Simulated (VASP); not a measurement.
Phonon calculation, with input and output: PbO2 (part 1 of 2)

- system: PbO2 (Fm-3m, 3 atoms in the cell)
- method: Kohn-Sham DFT of a periodic cell, PBEsol with D4, VASP PAW PBE potentials, recommended, no spin polarisation (VASP 6.6.1)

The structure derives from a Materials Project entry. It belongs to a series of runs on one base structure; here: volume scaled by 0.8.

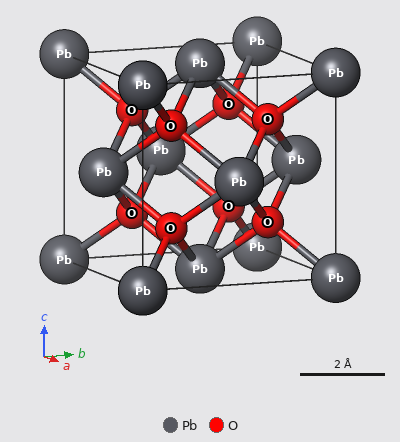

Figure 1. The input geometry (ball-and-stick view of the cell 4 times as large as that of the calculation, set on its symmetry axes, seen slightly off an axis). Near neighbours in the crystal (not all of them lie inside the picture): Pb has 8 O at 2.17 Å; O has 4 Pb at 2.17 Å.

### INCAR
```
SYSTEM = PbO2
  ALGO = Normal
  EDIFF = 1E-8
  ENCUT = 520
  GGA = PS
  IBRION = 6
  ISIF = 2
  ISMEAR = 0
  IVDW = 13
  LASPH = .True.
  LCHARG = .False.
  LREAL = .False.
  LWAVE = .False.
  NELM = 100
  NFREE = 2
  NSW = 1
  POTIM = 0.015
  PREC = Accurate
  SIGMA = 0.1
```

### KPOINTS
```
k-points
0
Gamma
  8 8 8
  0 0 0
```

### POSCAR
```
PbO2
1.0
    0.0000000000      2.5083071791      2.5083071791
    2.5083071791      0.0000000000      2.5083071791
    2.5083071791      2.5083071791      0.0000000000
Pb O
1 2
Direct
    0.0000000000      0.0000000000      0.0000000000
    0.7500000000      0.7500000000      0.7500000000
    0.2500000000      0.2500000000      0.2500000000
```

Hardware: 1 thread of Intel Xeon (Granite Rapids), 64 GiB of memory available, shared host.

Command:
```bash
cat potpaw_PBE.64/Pb_d/POTCAR potpaw_PBE.64/O/POTCAR > POTCAR
mpirun -np 1 vasp_std > vasp.out
```

### OSZICAR
```
N       E                     dE             d eps       ncg     rms          rms(c)
DAV:   1     0.240612412091E+03    0.24061E+03   -0.14574E+04  1026   0.199E+03
DAV:   2    -0.135550879252E+01   -0.24197E+03   -0.23532E+03  1088   0.447E+02
DAV:   3    -0.185955468174E+02   -0.17240E+02   -0.17071E+02  1165   0.131E+02
DAV:   4    -0.189661445609E+02   -0.37060E+00   -0.37020E+00  1220   0.192E+01
DAV:   5    -0.189735527740E+02   -0.74082E-02   -0.74078E-02  1333   0.279E+00    0.981E+00
DAV:   6    -0.160779411824E+02    0.28956E+01   -0.11345E+01  1373   0.570E+01    0.261E+00
DAV:   7    -0.160802464056E+02   -0.23052E-02   -0.54628E-01  1013   0.731E+00    0.168E+00
DAV:   8    -0.160610326998E+02    0.19214E-01   -0.88605E-02  1252   0.486E+00    0.506E-01
DAV:   9    -0.160561011263E+02    0.49316E-02   -0.23504E-02  1450   0.290E+00    0.741E-02
DAV:  10    -0.160564344116E+02   -0.33329E-03   -0.15236E-03  1017   0.348E-01    0.275E-02
DAV:  11    -0.160564532355E+02   -0.18824E-04   -0.61124E-05  1302   0.936E-02    0.808E-03
DAV:  12    -0.160564526189E+02    0.61659E-06   -0.60310E-06  1027   0.600E-02    0.277E-03
DAV:  13    -0.160564527499E+02   -0.13097E-06   -0.91156E-07  1253   0.151E-02    0.778E-04
DAV:  14    -0.160564528537E+02   -0.10375E-06   -0.89188E-08  1105   0.574E-03    0.476E-04
DAV:  15    -0.160564528301E+02    0.23514E-07   -0.11597E-08   921   0.112E-03    0.175E-04
DAV:  16    -0.160564528462E+02   -0.16094E-07   -0.23238E-09   547   0.848E-04    0.301E-05
DAV:  17    -0.160564528487E+02   -0.25125E-08   -0.98100E-10   544   0.560E-04
   1 F= -.16638545E+02 E0= -.16638313E+02  d E =-.465335E-03
 Found     2 degrees of freedom:
       N       E                     dE             d eps       ncg     rms          rms(c)
DAV:   1    -0.160515160442E+02    0.49368E-02   -0.15892E+00  2463   0.844E+00    0.104E-01
DAV:   2    -0.160546714209E+02   -0.31554E-02   -0.33069E-02  2882   0.193E+00    0.568E-02
DAV:   3    -0.160546560160E+02    0.15405E-04   -0.21962E-04  2818   0.220E-01    0.377E-02
DAV:   4    -0.160546443768E+02    0.11639E-04   -0.69937E-05  2621   0.205E-01    0.680E-03
DAV:   5    -0.160546448816E+02   -0.50483E-06   -0.80896E-06  2970   0.427E-02    0.307E-03
DAV:   6    -0.160546446161E+02    0.26552E-06   -0.81396E-07  2424   0.229E-02    0.116E-03
DAV:   7    -0.160546446725E+02   -0.56372E-07   -0.79293E-08  2217   0.306E-03    0.395E-04
DAV:   8    -0.160546447012E+02   -0.28750E-07   -0.27178E-08  1999   0.477E-03    0.128E-04
DAV:   9    -0.160546446974E+02    0.38594E-08   -0.17758E-09  1100   0.956E-04
   2 F= -.16636742E+02 E0= -.16636509E+02  d E =-.465394E-03
       N       E                     dE             d eps       ncg     rms          rms(c)
DAV:   1    -0.160431717690E+02    0.11473E-01   -0.49949E+00  2493   0.151E+01    0.193E-01
DAV:   2    -0.160547346740E+02   -0.11563E-01   -0.12059E-01  2889   0.331E+00    0.108E-01
DAV:   3    -0.160546797411E+02    0.54933E-04   -0.71288E-04  2888   0.390E-01    0.692E-02
DAV:   4    -0.160546439715E+02    0.35770E-04   -0.21740E-04  2860   0.326E-01    0.123E-02
DAV:   5    -0.160546448689E+02   -0.89738E-06   -0.20482E-05  2982   0.835E-02    0.506E-03
DAV:   6    -0.160546445733E+02    0.29560E-06   -0.21035E-06  2549   0.326E-02    0.184E-03
DAV:   7    -0.160546446531E+02   -0.79868E-07   -0.19288E-07  2525   0.683E-03    0.649E-04
DAV:   8    -0.160546447002E+02   -0.47100E-07   -0.57666E-08  2503   0.709E-03    0.158E-04
DAV:   9    -0.160546446990E+02    0.12310E-08   -0.32875E-09  1166   0.957E-04
   3 F= -.16636742E+02 E0= -.16636509E+02  d E =-.465394E-03
       N       E                     dE             d eps       ncg     rms          rms(c)
DAV:   1    -0.160494760153E+02    0.51687E-02   -0.28410E+00  3306   0.139E+01    0.160E-01
DAV:   2    -0.160550944744E+02   -0.56185E-02   -0.60254E-02  4698   0.272E+00    0.930E-02
DAV:   3    -0.160549794063E+02    0.11507E-03   -0.64766E-04  4549   0.306E-01    0.544E-02
DAV:   4    -0.160549203149E+02    0.59091E-04   -0.26806E-04  4273   0.251E-01    0.114E-02
DAV:   5    -0.160549231308E+02   -0.28159E-05   -0.46969E-05  3496   0.622E-02    0.846E-03
DAV:   6    -0.160549226610E+02    0.46975E-06   -0.26540E-06  4375   0.273E-02    0.328E-03
DAV:   7    -0.160549227001E+02   -0.39043E-07   -0.78434E-07  3585   0.890E-03    0.742E-04
DAV:   8    -0.160549227118E+02   -0.11738E-07   -0.94413E-08  3754   0.281E-03    0.318E-04
DAV:   9    -0.160549227091E+02    0.26776E-08   -0.44503E-09  1809   0.946E-04
   4 F= -.16637017E+02 E0= -.16636784E+02  d E =-.465229E-03
       N       E                     dE             d eps       ncg     rms          rms(c)
DAV:   1    -0.160521321007E+02    0.27906E-02   -0.33090E+00  3230   0.132E+01    0.206E-01
DAV:   2    -0.160553853189E+02   -0.32532E-02   -0.43270E-02  4281   0.197E+00    0.115E-01
DAV:   3    -0.160549095378E+02    0.47578E-03   -0.14776E-03  3688   0.418E-01    0.287E-02
DAV:   4    -0.160549243371E+02   -0.14799E-04   -0.32852E-04  4014   0.157E-01    0.191E-02
DAV:   5    -0.160549236644E+02    0.67271E-06   -0.17418E-05  3869   0.370E-02    0.139E-02
DAV:   6    -0.160549228150E+02    0.84932E-06   -0.27106E-06  3870   0.167E-02    0.484E-03
DAV:   7    -0.160549227668E+02    0.48213E-07   -0.16007E-06  3559   0.117E-02    0.113E-03
DAV:   8    -0.160549227713E+02   -0.44847E-08   -0.19804E-07  3685   0.383E-03    0.761E-04
DAV:   9    -0.160549227767E+02   -0.53496E-08   -0.87065E-09  2483   0.934E-04
   5 F= -.16637017E+02 E0= -.16636784E+02  d E =-.465229E-03
```

### Parts of OUTCAR
```
SYSTEM = PbO2
   EDIFF = 1E-8
   ENCUT = 520
   GGA = PS
   IBRION = 6
   ISIF = 2
   ISMEAR = 0
   IVDW = 13
   LASPH = .True.
   LREAL = .False.
   NELM = 100
   NFREE = 2
   NSW = 1
   POTIM = 0.015
   PREC = Accurate

 ion  position               nearest neighbor table
   1  0.000  0.000  0.000-   2 2.17   2 2.17   2 2.17   2 2.17   3 2.17   3 2.17   3 2.17   3 2.17

   2  0.750  0.750  0.750-   1 2.17   1 2.17   1 2.17   1 2.17
   3  0.250  0.250  0.250-   1 2.17   1 2.17   1 2.17   1 2.17

  LATTYP: Found a face centered cubic cell.
 ALAT       =     5.0166143582

  Lattice vectors:

 A1 = (   0.0000000000,   2.5083071791,   2.5083071791)
 A2 = (   2.5083071791,   0.0000000000,   2.5083071791)
 A3 = (   2.5083071791,   2.5083071791,   0.0000000000)

Analysis of symmetry for initial positions (statically):
=====================================================================
 Subroutine PRICEL returns:
 Original cell was already a primitive cell.

 Routine SETGRP: Setting up the symmetry group for a
 face centered cubic supercell.

 Subroutine GETGRP returns: Found 48 space group operations
 (whereof 48 operations were pure point group operations)
 out of a pool of 48 trial point group operations.

The static configuration has the point symmetry O_h .

Analysis of symmetry for dynamics (positions and initial velocities):
=====================================================================
 Subroutine PRICEL returns:
 Original cell was already a primitive cell.

 Routine SETGRP: Setting up the symmetry group for a
 face centered cubic supercell.

 Subroutine GETGRP returns: Found 48 space group operations
 (whereof 48 operations were pure point group operations)
 out of a pool of 48 trial point group operations.

The dynamic configuration has the point symmetry O_h .

 Subroutine INISYM returns: Found 48 space group operations
 (whereof 48 operations are pure point group operations),
 and found     1 'primitive' translations

----------------------------------------------------------------------------------------

                                     Primitive cell

  volume of cell :      31.5626

  direct lattice vectors                    reciprocal lattice vectors
     0.000000000  2.508307179  2.508307179    -0.199337627  0.199337627  0.199337627
     2.508307179  0.000000000  2.508307179     0.199337627 -0.199337627  0.199337627
     2.508307179  2.508307179  0.000000000     0.199337627  0.199337627 -0.199337627

  length of vectors
     3.547282031  3.547282031  3.547282031     0.345262897  0.345262897  0.345262897

  position of ions in fractional coordinates (direct lattice)
     0.000000000  0.000000000  0.000000000
     0.750000000  0.750000000  0.750000000
     0.250000000  0.250000000  0.250000000

  ion indices of the primitive-cell ions
   primitive index   ion index
                 1           1
                 2           2
                 3           3

----------------------------------------------------------------------------------------

 KPOINTS: k-points

Automatic generation of k-mesh.
 Grid dimensions read from file:
 generate k-points for:    8    8    8

 Generating k-lattice:

  Cartesian coordinates                     Fractional coordinates (reciprocal lattice)
    -0.024917203  0.024917203  0.024917203     0.125000000  0.000000000  0.000000000
     0.024917203 -0.024917203  0.024917203     0.000000000  0.125000000  0.000000000
     0.024917203  0.024917203 -0.024917203     0.000000000  0.000000000  0.125000000

  Length of vectors
     0.043157862  0.043157862  0.043157862

  Shift w.r.t. Gamma in fractional coordinates (k-lattice)
     0.000000000  0.000000000  0.000000000

 Subroutine IBZKPT returns following result:
 ===========================================

 Found     29 irreducible k-points:

 Following reciprocal coordinates:
            Coordinates               Weight
  0.000000  0.000000  0.000000      1.000000
  0.125000  0.000000  0.000000      8.000000
  0.250000  0.000000  0.000000      8.000000
  0.375000  0.000000  0.000000      8.000000
  0.500000  0.000000  0.000000      4.000000
  0.125000  0.125000  0.000000      6.000000
  0.250000  0.125000  0.000000     24.000000
  0.375000  0.125000  0.000000     24.000000
  0.500000  0.125000  0.000000     24.000000
 -0.375000  0.125000  0.000000     24.000000
 -0.250000  0.125000  0.000000     24.000000
 -0.125000  0.125000  0.000000     12.000000
  0.250000  0.250000  0.000000      6.000000
  0.375000  0.250000  0.000000     24.000000
  0.500000  0.250000  0.000000     24.000000
 -0.375000  0.250000  0.000000     24.000000
 -0.250000  0.250000  0.000000     12.000000
  0.375000  0.375000  0.000000      6.000000
  0.500000  0.375000  0.000000     24.000000
 -0.375000  0.375000  0.000000     12.000000
  0.500000  0.500000  0.000000      3.000000
  0.375000  0.250000  0.125000     24.000000
  0.500000  0.250000  0.125000     48.000000
 -0.375000  0.250000  0.125000     24.000000
 [... further k-points ...]
   k-points           NKPTS =     29   k-points in BZ     NKDIM =     29   number of bands    NBANDS=     17
   number of dos      NEDOS =    301   number of ions     NIONS =      3
   total plane-waves  NPLWV =  21952
   dimension x,y,z NGX =    28 NGY =   28 NGZ =   28
   dimension x,y,z NGXF=    56 NGYF=   56 NGZF=   56
   ions per type =               1   2
   NGX,Y,Z   is equivalent  to a cutoff of  13.12, 13.12, 13.12 a.u.
   NGXF,Y,Z  is equivalent  to a cutoff of  26.24, 26.24, 26.24 a.u.
 SYSTEM =  PbO2
   PREC   = accura    normal or accurate (medium, high low for compatibility)
   ISTART =      0    job   : 0-new  1-cont  2-samecut
   ICHARG =      2    charge: 1-file 2-atom 10-const
   ISPIN  =      1    spin polarized calculation?
   LNONCOLLINEAR =      F non collinear calculations
   LSORBIT =      F    spin-orbit coupling
   LASPH  =      T    aspherical Exc in radial PAW
   ENCUT  =  520.0 eV  38.22 Ry    6.18 a.u.   6.60  6.60  6.60*2*pi/ulx,y,z
   NELM   =    100;   NELMIN=  2; NELMDL= -5     # of ELM steps
   EDIFF  = 0.1E-07   stopping-criterion for ELM
   LREAL  =      F    real-space projection
   EDIFFG = 0.1E-06   stopping-criterion for IOM
   NSW    =     73    number of steps for IOM
   IBRION =      6    ionic relax: 0-MD 1-quasi-New 2-CG
   NFREE  =      2    steps in history (QN), initial steepest desc. (CG)
   ISIF   =      2    stress and relaxation
   ISYM   =      2    0-nonsym 1-usesym 2-fastsym
   POTIM  = 0.0150    time-step for ionic-motion
   TEBEG  =    0.0;   TEEND  =   0.0 temperature during run
   PSTRESS=    0.0 pullay stress
   NELECT =      26.0000    total number of electrons
   NUPDOWN=      -1.0000    fix difference up-down
   EMIN   =  10.00;   EMAX   =-10.00  energy-range for DOS
   EFERMI =   0.00;   METHOD = LEGACY
   ISMEAR =     0;   SIGMA  =   0.10  broadening in eV -4-tet -1-fermi 0-gaus
   EFERMI_NEDOS =   21; number of points for ismear=-14 and -15
   IALGO  =     38    algorithm
   IMIX   =      4    mixing-type and parameters
     AMIX     =   0.40;   BMIX     =  1.00
     AMIX_MAG =   1.60;   BMIX_MAG =  1.00
  volume/ion in A,a.u.               =      10.52        71.00
  Fermi-wavevector in a.u.,A,eV,Ry     =   1.534647  2.900063 32.043654  2.355142
  Thomas-Fermi vector in A             =   2.641546
   LORBIT       =      0    0 simple, 1 ext, 2 COOP (PROOUT), +10 PAW based schemes
   GGA     = PS    functional components
   LHFCALC =     F    Hartree Fock is set to
   AEXX    =    0.0000 exact exchange contribution
   IVDW    =    13    specifies the selected vdW correction
   VDW_S6         =  1.00000000  s6, scaling of the dipole-dipole dispersion
   VDW_S8         =  1.71885698  s8, scaling of the dipole-quadrupole dispersion
   VDW_A1         =  0.47901421  a1, scaling of the critical radii
   VDW_A2         =  5.96771589  a2, offset of the critical radii
   VDW_S9         =  1.00000000  s9, scaling of the three-body dispersion
   VDW_RADIUS     = 31.75063494  two-body interaction cutoff (in Angstroms)
   VDW_CNRADIUS   = 15.87531747  CN, coordination number cutoff (in Angstroms)
   LEPSILON=     F    determine dielectric tensor
   LRPA    =     F    only Hartree local field effects (RPA)
 finite differences with symmetry
 non-spin polarized calculation
 Gauss-broadening in eV      SIGMA  =   0.10
  energy-cutoff  :      520.00
  volume of cell :       31.56
 maximum number of plane-waves:       877
 NGX is ok and might be reduce to    28
   NGX = 13   NGY = 13   NGZ = 13

--------------------------------------- Ionic step        1  -------------------------------------------

 number of electron      26.0000000 magnetization

 Free energy of the ion-electron system (eV)
  ---------------------------------------------------
  ext. energy  EPLUGINS =         0.00000000
  ---------------------------------------------------
  free energy    TOTEN  =       -16.05645285 eV

  energy without entropy =      -16.05598751  energy(sigma->0) =      -16.05622018

------------------------ aborting loop because EDIFF is reached ----------------------------------------

  DFT-D4 for vdW energy calculation

  Edisp (eV):   -0.58209

  FORCE on cell =-STRESS in cart. coord.  units (eV):
  Direction    XX          YY          ZZ          XY          YZ          ZX
  --------------------------------------------------------------------------------------
  -------------------------------------------------------------------------------------
  Total       8.13415     8.13415     8.13415    -0.00000     0.00000     0.00000
  in kB     412.90547   412.90547   412.90547    -0.00000     0.00000     0.00000
  external pressure =      412.91 kB  Pullay stress =        0.00 kB

 VOLUME and BASIS-vectors are now :
 -----------------------------------------------------------------------------
  energy-cutoff  :      520.00
  volume of cell :       31.56
      direct lattice vectors                 reciprocal lattice vectors
     0.000000000  2.508307179  2.508307179    -0.199337627  0.199337627  0.199337627
     2.508307179  0.000000000  2.508307179     0.199337627 -0.199337627  0.199337627
     2.508307179  2.508307179  0.000000000     0.199337627  0.199337627 -0.199337627

 POSITION                                       TOTAL-FORCE (eV/Angst)
 -----------------------------------------------------------------------------------
      0.00000      0.00000      0.00000         0.000000      0.000000      0.000000
      3.76246      3.76246      3.76246        -0.000000     -0.000000     -0.000000
      1.25415      1.25415      1.25415         0.000000     -0.000000      0.000000
 -----------------------------------------------------------------------------------
    total drift:                                0.000000      0.000000      0.000000

  FREE ENERGIE OF THE ION-ELECTRON SYSTEM (eV)
  ---------------------------------------------------
  free  energy   TOTEN  =       -16.6385453039 eV

  energy  without entropy=      -16.6380799684  energy(sigma->0) =      -16.63831264

--------------------------------------- Ionic step        2  -------------------------------------------

 number of electron      25.9999999 magnetization

------------------------ aborting loop because EDIFF is reached ----------------------------------------

  DFT-D4 for vdW energy calculation

  Edisp (eV):   -0.58210
```

Timing: the PBEsol+D4 phonon run behind this took 69 s on one MPI rank of Intel Xeon 6975P-C (Granite Rapids). The machine was shared with other jobs.
